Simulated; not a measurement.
## Single-point calculation, with input and output: C$_{2}$H$_{5}$GeN

- system: C$_{2}$H$_{5}$GeN, SMILES [CH3][GeH2][C]#N
- method: RKS B97M-V/def2-TZVPP

The geometry comes from this level: PBE0-D4/def2-TZVP.

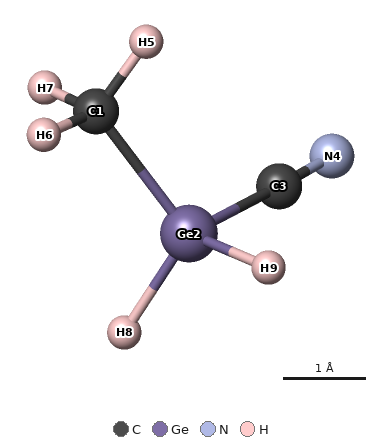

The input geometry (ball-and-stick view, seen at a tilt; atoms are numbered from 1 in the order of the input). Sticks mark near contacts.

Input file:
```yaml
crystal:
  periodic: [false, false, false]
  atoms:
    - {symbol: C, position_ang: [-0.667480, 0.845754, -0.737579]}
    - {symbol: Ge, position_ang: [-0.133012, -0.346059, 0.698530]}
    - {symbol: C, position_ang: [1.588799, -1.087073, 0.230322]}
    - {symbol: N, position_ang: [2.614746, -1.513668, -0.072881]}
    - {symbol: H, position_ang: [0.066875, 1.642677, -0.853104]}
    - {symbol: H, position_ang: [-1.637993, 1.287174, -0.508547]}
    - {symbol: H, position_ang: [-0.741010, 0.292027, -1.673361]}
    - {symbol: H, position_ang: [-1.073610, -1.544371, 0.865442]}
    - {symbol: H, position_ang: [0.071185, 0.377238, 2.034078]}
basis:
  gaussian: {orbitals: def2-TZVPP}
hamiltonian: {xc: {name: B97M-V}}
output: {orbitals: {seedname: orbitals}}
```

Hardware: 2 CPU threads, shared host.

Output:
```
Functional definition: B97M-V
  name "B97M-V"
  cite "Mardirossian & Head-Gordon, J. Chem. Phys. 142, 074111 (2015) doi:10.1063/1.4907719"
  cite "Becke, J. Chem. Phys. 107, 8554 (1997) doi:10.1063/1.475007"
  cite "Vydrov & Van Voorhis, J. Chem. Phys. 133, 244103 (2010) doi:10.1063/1.3521275"
  # Of w^i u^j: cxij and so on, Table III.
  parameter cx00 = 1.000
  parameter cx01 = 1.308
  parameter cx02 = 1.901
  parameter cx10 = 0.416
  parameter cx11 = 3.070
  parameter css00 = 1.000
  parameter css02 = -1.855
  parameter css10 = -5.668
  parameter css32 = -20.497
  parameter css42 = -20.364
  parameter cos00 = 1.000
  parameter cos01 = 1.573
  parameter cos03 = -6.298
  parameter cos10 = 2.535
  parameter cos32 = -6.427
  parameter b = 6.0
  parameter c = 0.01
  gx(w, u) = cx00 + cx01*u + cx02*u^2 + (cx10 + cx11*u)*w
  gss(w, u) = css00 + css02*u^2 + css10*w + (css32*w^3 + css42*w^4)*u^2
  gos(w, u) = cos00 + cos01*u + cos03*u^3 + cos10*w + cos32*w^3*u^2
  exchange = spin_sum(e_x_unif_s*gx(b97_w, b97_u_x))
  correlation = spin_sum(e_c_pw_mod_same_spin*gss(b97_w, b97_u_same))
      + integral(e_c_pw_mod_opposite_spin*gos(b97_w_opposite, b97_u_opposite)) + vv10(b, c)
1168 factors; their error is unknown
mean field evaluation 1: about -60144.1481 eV, gradient 6.8e1 eV
mean field evaluation 2: about -60124.7372 eV, gradient 1.1e2 eV
mean field evaluation 4: about -60153.9851 eV, gradient 8.1e0 eV
mean field evaluation 8: about -60154.1321 eV, gradient 2.1e-1 eV
mean field evaluation 16: about -60154.1096 eV, gradient 9.7e-4 eV
mean field -60154.10958215 eV, -2210.6227532241 hartree, gradient 1.8e-5 eV, S^2 0.000000; 0 other end points of the search recorded, 0 dependent functions left out
reference -60154.10963929 eV, -2210.6227553238 hartree; 28, 28 occupied and 183, 183 virtual orbitals, 1168 factors
Total energy: -60154.10963929 eV, -2210.6227553238 hartree
```

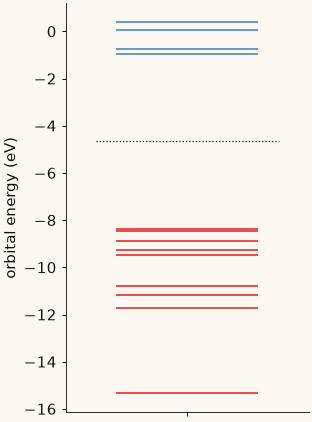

Orbital energies near the frontier; the dotted line parts filled from empty levels, and levels within 0.02 eV of each other stand side by side. Highest filled −8.36 eV, lowest empty −0.94 eV, 7.42 eV apart.

Key numbers:

| quantity | value |
| --- | --- |
| outcome | converged |
| total energy | −60154.1096 eV |
| SCF solution under orbital rotations | stable |
| HOMO | −8.36 eV |
| LUMO | −0.94 eV |
| wall time | 8 s (CPU time 10 s) |
| peak memory | 0.31 GiB |
